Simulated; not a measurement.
**CaWO4 (I4_1/a):H_i (+1), local modes and isotope shifts**

Which modes are local to H_i in CaWO4 (I4_1/a), and how do they shift with mass?

Program: an electronic-structure code. Level of theory: plane-wave PAW DFT, LDA; finite-displacement force constants among the atoms nearest to a defect, the others at rest. Results are calculated unless marked as measured.

## 1. Set-up

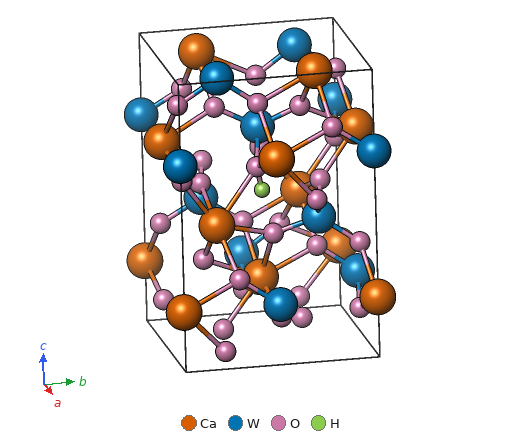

The cell as given, slightly off an axis (calcium orange, tungsten blue, oxygen pink, hydrogen green). Some periodic images of atoms are drawn too.

The cell holds 49 atoms: 8 Ca, 8 W, 32 O and 1 H. Its edges and angles: a = 7.286 Å, b = 7.286 Å, c = 11.014 Å, α = 90.0°, β = 90.0°, γ = 90.0°. It derives from CaWO4 (space group I4_1/a). Nearest the centre at fractional (0.250, 0.250, 0.035): H49 at 1.16 Å, O21 at 1.77 Å, O37 at 1.96 Å, O33 at 2.08 Å, O17 at 2.12 Å, O42 at 2.23 Å, O46 at 2.31 Å, W9 at 2.59 Å. The cell carries charge +1.

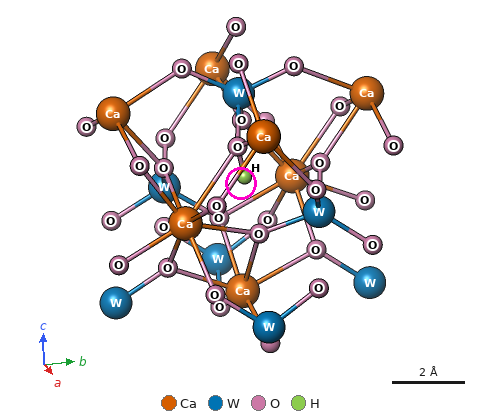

The atoms within 5 Å of the centre. A ring marks the centre wherever it is empty.

The cell's shortest repeat is 7.3 Å.

## 2. Vibrational modes, charge +1

Forces under small displacements give the force constants. A mode that lives on the defect needs only the atoms around it, at up to six displacements each.

The 5 atoms nearest to the defect's light atom are displaced in turn, the others stay at rest.

Contents of phon.qp1/input.yaml:

```yaml
crystal:
  lattice:
    - [5.15230068, 5.15230068, 0.0]
    - [-5.15230068, 5.15230068, 0.0]
    - [0.0, 0.0, 11.01412264]
  atoms:
    - { symbol: Ca, position: [0.24756542893, 0.24436922128, 0.75025889292] }
    - { symbol: Ca, position: [0.24885400041, 0.7542121725, 0.24726890941] }
    - { symbol: Ca, position: [0.74018702209, 0.24810748197, 0.2485366055] }
    - { symbol: Ca, position: [0.75006965987, 0.74787617931, 0.74358600057] }
    - { symbol: Ca, position: [-0.00488226285, -0.00532076937, 0.50236572373] }
    - { symbol: Ca, position: [-0.00460791457, 0.50143459953, -0.00414023029] }
    - { symbol: Ca, position: [0.50478796796, -0.02301041776, -0.01019800581] }
    - { symbol: Ca, position: [0.50152878099, 0.50071539873, 0.49952795895] }
    - { symbol: W, position: [0.22230428197, 0.25512034706, 0.26942038714] }
    - { symbol: W, position: [0.25160847936, 0.74448148252, 0.74584545867] }
    - { symbol: W, position: [0.74917548224, 0.24691065722, 0.7440124909] }
    - { symbol: W, position: [0.7481380374, 0.74946141859, 0.25092534276] }
    - { symbol: W, position: [-0.00447317611, -0.00286102556, -0.00616420459] }
    - { symbol: W, position: [0.00409510512, 0.49868979403, 0.49955819474] }
    - { symbol: W, position: [0.49495220297, -0.00117094997, 0.49867211717] }
    - { symbol: W, position: [0.49618203704, 0.5048151688, -0.00868184889] }
    - { symbol: O, position: [0.03608459689, 0.2016796144, 0.90817645864] }
    - { symbol: O, position: [0.03847760141, 0.70085052831, 0.41335181027] }
    - { symbol: O, position: [0.5249023061, 0.19931480061, 0.40596584589] }
    - { symbol: O, position: [0.54257418076, 0.70364607775, 0.90063954428] }
    - { symbol: O, position: [0.43707500057, 0.27925653291, 0.93457667605] }
    - { symbol: O, position: [0.45994828403, 0.79879635341, 0.4089087175] }
    - { symbol: O, position: [0.98219221515, 0.29916981251, 0.400616994] }
    - { symbol: O, position: [0.95216381257, 0.79339489654, 0.90756565034] }
    - { symbol: O, position: [0.19785110355, 0.03909155263, 0.34259432112] }
    - { symbol: O, position: [0.22101587131, 0.54440904102, 0.83890699965] }
    - { symbol: O, position: [0.70657765323, 0.04808558311, 0.83333273715] }
    - { symbol: O, position: [0.70965232212, 0.54535611762, 0.33826450266] }
    - { symbol: O, position: [0.28863946573, 0.46265034834, 0.34220443095] }
    - { symbol: O, position: [0.28452275382, 0.94596491567, 0.83442988302] }
    - { symbol: O, position: [0.77225991078, 0.44259636952, 0.84087084908] }
    - { symbol: O, position: [0.79044035444, 0.95230207945, 0.33792690367] }
    - { symbol: O, position: [0.04647897194, 0.29860860841, 0.16416936201] }
    - { symbol: O, position: [0.04719147175, 0.78092154521, 0.65961319296] }
    - { symbol: O, position: [0.54262551217, 0.29032331114, 0.66196648992] }
    - { symbol: O, position: [0.55003539633, 0.79449779536, 0.16083679667] }
    - { symbol: O, position: [0.42535453111, 0.20531517084, 0.16727280932] }
    - { symbol: O, position: [0.4526539947, 0.71256690851, 0.65567640539] }
    - { symbol: O, position: [0.95364150345, 0.21215921689, 0.65655891603] }
    - { symbol: O, position: [0.94675528514, 0.70668613019, 0.16094292413] }
    - { symbol: O, position: [0.20330349923, 0.46156639051, 0.58955589912] }
    - { symbol: O, position: [0.19556201335, 0.95793532739, 0.08228162601] }
    - { symbol: O, position: [0.6874949694, 0.46003812876, 0.08670047621] }
    - { symbol: O, position: [0.69882245864, 0.96663988349, 0.58678896433] }
    - { symbol: O, position: [0.29464797805, 0.03714618484, 0.58774158051] }
    - { symbol: O, position: [0.30337501184, 0.55320151987, 0.08391159262] }
    - { symbol: O, position: [0.79816387151, 0.04473445396, 0.08477729401] }
    - { symbol: O, position: [0.79982449109, 0.52952341185, 0.58662017248] }
    - { symbol: H, position: [0.39364969321, 0.23586585355, 0.07995859971] }
  host:
    repeats: [1, 1, 1]
    atoms:
      - { symbol: Ca, position: [0.25, 0.25, 0.75] }
      - { symbol: Ca, position: [0.25, 0.75, 0.25] }
      # ... 46 more atoms of the perfect host
total_charge: 1
basis:
  ecutwfc: 420
  xc_grid: 2
hamiltonian:
  xc: lda
kpoints:
  mp_grid: { grid: [1, 1, 1] }
scf:
  occupations: { method: fermi_dirac, width: 0.01 }
  max_iter: 100
output: {}
checkpoint:
  read: "../qp1.relax_smeared.run"
  write: "../phon.qp1.run"
  compress: false
  write_wavefunctions: false
  write_every: 100000
phonons:
  supercell: [1, 1, 1]
  displaced_sites: [6, 15, 20, 36, 48]
```

The run is started by

```
$ dft run input.yaml --threads 4 --pin off --max-ram 7536MiB --backend cpu --events-out ev --progress --plain --runs-dir out
```

Numbers of over 12 decimals in the logs are rounded to 6 here.

The program printed:

```text
[... repeated set-up lines and file paths are left out, and long positions are rounded to six places ...]
Engine: dft, x86_64-unknown-linux-gnu
Pseudopotentials: kind: paw
Pseudopotential: Ca, paw, valence charge 10, recommended cutoff 420 eV (normal), Ca.paw
Pseudopotential: W, paw, valence charge 14, recommended cutoff 420 eV (normal), W.paw
Pseudopotential: O, paw, valence charge 6, recommended cutoff 420 eV (normal), O.paw
Pseudopotential: H, paw, valence charge 1, recommended cutoff 420 eV (normal), H.paw
Functional definition: SPW92
  exchange = slater_x
  correlation = pw_c
Crystal: 49 atoms, lattice volume = 584.766 Å³
Basis set: ecut = 420 eV, 11429 PW (Γ), exchange–correlation on 100×100×150 points (8 copies of the dense FFT grid, shifted against one another)
Bands: 241, of which v1, the nominal top of the filled ones, is band 192 counted from 1 (191 counted from 0)
Symmetry: 1 space group operations
k-points: 1
Non-local potential: Ca, projectors of the file, l = 0: 3, l = 1: 2, l = 2: 2
Non-local potential: W, projectors of the file, l = 0: 3, l = 1: 2, l = 2: 2, l = 3: 1
Non-local potential: O, projectors of the file, l = 0: 2, l = 1: 2, l = 2: 1
Non-local potential: H, projectors of the file, l = 0: 2, l = 1: 1
PAW form: soft (Blöchl's): semilocal exchange-correlation on the pseudo side does not see the compensation charge
PAW frozen core: Ca, regenerated for the run's functional, and the local potential with it (the file was generated under x = pbe(κ = 0.804, μ = 0.219515), c = pbe(β = 0.066725))
PAW frozen core: W, regenerated for the run's functional, and the local potential with it (the file was generated under x = pbe(κ = 0.804, μ = 0.219515), c = pbe(β = 0.066725))
PAW frozen core: O, regenerated for the run's functional, and the local potential with it (the file was generated under x = pbe(κ = 0.804, μ = 0.219515), c = pbe(β = 0.066725))
PAW one-centre angular grid: Ca, 110 points (default); XC on 64 Gauss nodes
PAW one-centre angular grid: W, 590 points (default); XC on 64 Gauss nodes
PAW one-centre angular grid: O, 110 points (default); XC on 64 Gauss nodes
PAW one-centre angular grid: H, 110 points (default); XC on 64 Gauss nodes
Initial density: read from a saved state, or passed on in memory by an earlier SCF of this step, an earlier step, the calling program or the single point that the run made first
Initial wavefunctions: those read from a saved state, or passed on in memory by an earlier step or the calling program
Functional: x = slater, c = lda
iter 1 solved again at ethr=2.13e-11 eV; its pass at ethr=3.10e-3 eV (dr2=8.17e-8 eV) is discarded
SCF iter   1: F=—  HF=-113061.642629 eV  |F-HF|=—  |Δ(HF+E_count)|=         —  Δρ=3.87e-6  dr2=8.17e-8  ethr=2.13e-11  ⟨swp⟩=2.0  Hψ=673  notcnv=0
preconditioner: auto → Resta (q_TF=auto, 2.544 Å⁻¹)  ε∞=4.7  [insulator: Δε(μ)=3.331 eV  Ē_g=13.918 eV  σ=0.010 eV  W_gap=1.00  n_scr=152 (ndim 8)  ℏωp=26.8 eV  f_vac=0.030  D(μ)=0.00/eV (n_scr^D=0)  ε∞_Penn≈4.7]
SCF iter   2: F=—  HF=-113061.642629 eV  |F-HF|=—  |Δ(HF+E_count)|=   1.09e-8  Δρ=1.83e-6  dr2=2.02e-8  ethr=2.13e-11  ⟨swp⟩=2.0  Hψ=360  notcnv=0
SCF iter   3: F=—  HF=-113061.642629 eV  |F-HF|=—  |Δ(HF+E_count)|=   1.82e-9  Δρ=9.49e-7  dr2=6.70e-9  ethr=5.26e-12  ⟨swp⟩=2.0  Hψ=308  notcnv=0
SCF iter   4: F=—  HF=-113061.642629 eV  |F-HF|=—  |Δ(HF+E_count)|=  2.47e-10  Δρ=4.93e-7  dr2=1.50e-9  ethr=1.75e-12  ⟨swp⟩=2.0  Hψ=316  notcnv=0
SCF iter   5: F=-113061.642629 eV  HF=-113061.642629 eV  |F-HF|=1.46e-11  |Δ(HF+E_count)|=  1.75e-10  Δρ=1.13e-7  dr2=5.82e-11  ethr=1.00e-12  ⟨swp⟩=4.0  Hψ=926  notcnv=0
SCF 1 converged in 5 iterations: F = -113061.642629 eV  dr2 = 5.82e-11
[...]
SCF 2 converged in 9 iterations: F = -113061.642606 eV  dr2 = 2.35e-12
[...]
SCF 3 converged in 4 iterations: F = -113061.642608 eV  dr2 = 5.48e-12
[...]
SCF 8 converged in 11 iterations: F = -113061.642567 eV  dr2 = 5.31e-13
[...]
SCF 9 converged in 6 iterations: F = -113061.642582 eV  dr2 = 2.22e-13
[...]
SCF 10 converged in 9 iterations: F = -113061.642601 eV  dr2 = 2.45e-12
[...]
SCF 11 converged in 6 iterations: F = -113061.642600 eV  dr2 = 1.46e-13
[...]
SCF 12 converged in 10 iterations: F = -113061.642496 eV  dr2 = 5.07e-12
[...]
SCF 13 converged in 5 iterations: F = -113061.642504 eV  dr2 = 5.66e-12
[...]
SCF 14 converged in 9 iterations: F = -113061.642590 eV  dr2 = 2.66e-12
[...]
SCF 27 converged in 5 iterations: F = -113061.642595 eV  dr2 = 5.41e-12
[...]
SCF 28 converged in 11 iterations: F = -113061.642606 eV  dr2 = 3.22e-13
[...]
SCF 29 converged in 5 iterations: F = -113061.642606 eV  dr2 = 5.60e-12
[...]
SCF 30 converged in 11 iterations: F = -113061.642605 eV  dr2 = 2.78e-12
[...]
SCF 31 converged in 6 iterations: F = -113061.642603 eV  dr2 = 9.95e-13
SCF converged after 5 iterations
Free energy (F): -113061.642629 eV
Harris-Foulkes:  -113061.642629 eV  (|F-HF|=1.46e-11)
Internal energy: -113061.642629 eV  (E = F + TS)
E sigma→0 (E₀):  -113061.642629 eV
Fermi energy:    9.587343 eV
--- Per-component energies (eV) ---
  E_band       = -2948.351225
  E_kinetic    = 11400.129606
  E_local      = -24468.363113  (includes V_loc(G=0)·N_el)
  E_nonlocal   = 2176.838998
  E_hartree    = 8465.469368
  E_xc         = -5517.234457
  E_vxc        = -6247.997334  (∫ρ·V_xc dr)
  E_paw        = -77712.192381  (= ΣΔE_a)
  E_vpaw       = -2739.976720  (= ΣTr[D̂ρ^β])
  E_aug_tail   = 0.078685  (compensation charges beyond the density's cutoff)
  E_ewald      = -27414.001373
  E_core_change = 7.632037  (= ΣΔE_core)
  E_smearing   = -0.000000  (= −TS)
  E_closure    = 0.000000  (closes the sum)
  E_deformation_potential = 18.051938  (in the stress; not in F)
  Σ components = -113061.642629   (vs F -113061.642629, Δ=0.00e0)
--- Forces (eV/Å), atoms counted from 1 ---
  atom   1  Ca    -0.00005224     0.00033449     0.00038835
  atom   2  Ca    -0.00072353    -0.00005005     0.00003550
  [... 3 atoms left out ...]
  atom   6  Ca    -0.00126555    -0.00046828     0.00035764
  [... 2 atoms left out ...]
  atom   9  W     -0.00256804     0.00047541    -0.00131153
  [... 6 atoms left out ...]
  atom  16  W      0.00117802    -0.00011466    -0.00166503
  atom  17  O      0.00043157     0.00011181     0.00005003
  [... 3 atoms left out ...]
  atom  21  O      0.00147395    -0.00282771    -0.00070257
  [... 11 atoms left out ...]
  atom  33  O      0.00157338     0.00139118     0.00224889
  [... 3 atoms left out ...]
  atom  37  O     -0.00289133     0.00021534    -0.00175914
  [... 4 atoms left out ...]
  atom  42  O     -0.00048538     0.00043563     0.00055264
  [... 3 atoms left out ...]
  atom  46  O     -0.00163879     0.00080554     0.00043330
  [... 2 atoms left out ...]
  atom  49  H     -0.00034172    -0.00030830     0.00250238
  max |Σ_I F_I| component: 2.41e-6 eV/Å
--- Band table (eV) ---
  k-point 0: bands = ["-66.1520", "-65.8065", "-65.7388", "-65.6639", [... 233 left out ...] "15.7622", "15.8312", "15.8564", "15.8995"]
--- Phonons: 30 displaced members + reference (amplitude 0.0025 Å, Σ member SCF iterations 231) ---
  symmetry images taken by strict's conditions (phonons.symmetry_images: auto; settled by no image being taken that strict refuses)
  force constants formed among 5 of 49 sites (Ca 6, W 15, O 20, O 36, H 48); the other 44 at rest. The modes move the named sites alone.
  the frequencies, the zero-point energy and the sums are of the block with the acoustic sum rule laid on its rows. Row sums over every site: 2.5e-4 eV/Å² at the most
  transpose residual: 4.1e-4 eV/Å²
  largest component of a force at the reference: 2.9e-3 eV/Å on a named site, 3.9e-3 eV/Å on a site at rest
  frequencies among the named sites at Γ of the cell (cm⁻¹): 184.30 197.33 221.20 226.88 257.81 274.37 294.83 303.92 331.98 367.01 658.39 795.50 914.86 1120.20 2901.40
  unstable modes among the named sites: 0
  frequencies as built, with no sum rule (cm⁻¹): 184.30 197.33 221.19 226.88 257.81 274.36 294.83 303.92 331.98 367.01 658.39 795.50 914.86 1120.19 2901.40
  zero-point energy: 0.561026 eV/cell   skipped modes (ω ≤ 0): 0
  not written: the harmonic force-constant file, the file of eigenvectors (these modes' are written with the force constants), the density of states and the dispersion, which are of every site
```

Elapsed: 44 s, on 4 threads of Intel Xeon 6975P-C (Granite Rapids), shared host; peak memory 0.9 GiB; 2.6 min of CPU time.

Frequencies (cm⁻¹): 184, 197, 221, 227, 258, 274, 295, 304, 332, 367, 658, 796, 915, 1120, 2901.

The highest modes, neighbours within 0.3 cm⁻¹ together, with the atoms that hold the largest share of the mass-weighted motion:

| mode (cm⁻¹) | modes | mostly on | share |
| --- | --- | --- | --- |
| 2901 | 1 | H49 | 0.94 |
| 1120 | 1 | H49 | 0.96 |
| 915 | 1 | H49 | 0.95 |
| 796 | 1 | O21 | 0.91 |
| 658 | 1 | O37 | 0.95 |
| 367 | 1 | 2 O atoms | 0.89 |
| 332 | 1 | W16 | 0.55 |
| 304 | 1 | W16 | 0.63 |
| 295 | 1 | O37 | 0.91 |
| 274 | 1 | O37 | 0.57 |
| 258 | 1 | W16 | 0.45 |
| 227 | 1 | Ca7 | 0.89 |

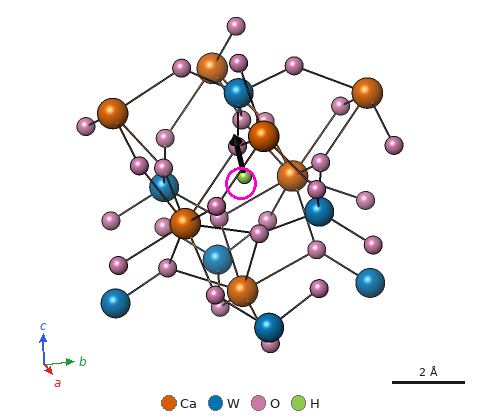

Displacements in the mode at 2901 cm⁻¹; arrows are exaggerated. A ring marks the centre wherever it is empty.

The same force constants with one atom's mass changed (harmonic; one of equivalent atoms and modes; a selection: the three modes with most weight on each atom were tried, and rows pass where the shift fits the atom's share). 0.113 u is the muon, whose zero-point motion makes the harmonic value poor.

| atom | mass (u) | new mass (u) | mode (cm⁻¹) | with the new mass (cm⁻¹) | old over new |
| --- | --- | --- | --- | --- | --- |
| H49 | 1.008 | 0.113 | 2901 | 8403 | 0.345 |
| H49 | 1.008 | 2.014 | 2901 | 2119 | 1.369 |
| H49 | 1.008 | 2.014 | 1120 | 837 | 1.339 |
| H49 | 1.008 | 2.014 | 915 | 680 | 1.346 |
| H49 | 1.008 | 3.016 | 2901 | 1785 | 1.625 |
| O21 | 15.999 | 17.999 | 796 | 754 | 1.055 |
| O37 | 15.999 | 17.999 | 658 | 623 | 1.058 |
| O21 | 15.999 | 17.999 | 367 | 353 | 1.040 |
| O37 | 15.999 | 17.999 | 295 | 279 | 1.057 |
| O37 | 15.999 | 17.999 | 274 | 265 | 1.035 |
| O21 | 15.999 | 17.999 | 258 | 251 | 1.027 |

## 3. What came out

| Property | Result |
| --- | --- |
| atoms displaced | 5 |
| highest modes | 2901, 1120, 915, 796 cm⁻¹ |
| highest mode lies on | H49, share 0.94 |

What this shows: The highest mode among the displaced atoms lies at 2901 cm⁻¹, with a share of 0.94 on H49. More than 3 % above the host's highest zone-centre mode (917 cm⁻¹, from a linear-response run of the host's unit cell, which may be at another functional or a lower cutoff, so it is good to some per cent) lie 2901 cm⁻¹ (H49), 1120 cm⁻¹ (H49). A mode above the host's spectrum can't spread into the crystal, and holding atoms can only lower the highest mode, so that one is local unless the host has higher modes off the zone centre. In the relaxed cell the nearest neighbours of H49 are O37 at 1.01 Å, O21 at 1.66 Å and Ca7 at 2.28 Å. Deuterium moves the 2901 cm⁻¹ mode to 2119 cm⁻¹, a ratio of 1.369 against √2 = 1.414 for a hydrogen on a fixed wall. These values are harmonic: anharmonicity lowers a free stretch of hydrogen by some per cent, and for hydrogen in a short hydrogen bond or a bridge it is much larger. Limits: harmonic modes at zero temperature, the far atoms held, one cell of 49 atoms sampled at the zone centre, and LDA's own bond lengths, which move frequencies by a few per cent.

[Logs are printed without paths, hosts, clocks, repeated set-up lines and the standing remarks that a program may print on its own settings, such as how far it seeks lower states.]

[Hosts, paths, dates, database ids (printed as entryN), source tags and the programs' standing remarks are cut or masked in the printed files.]

[For some hosts the program warned that the k-mesh of the response run may be too coarse for force constants and the static dielectric constant; such warnings are not shown here.]
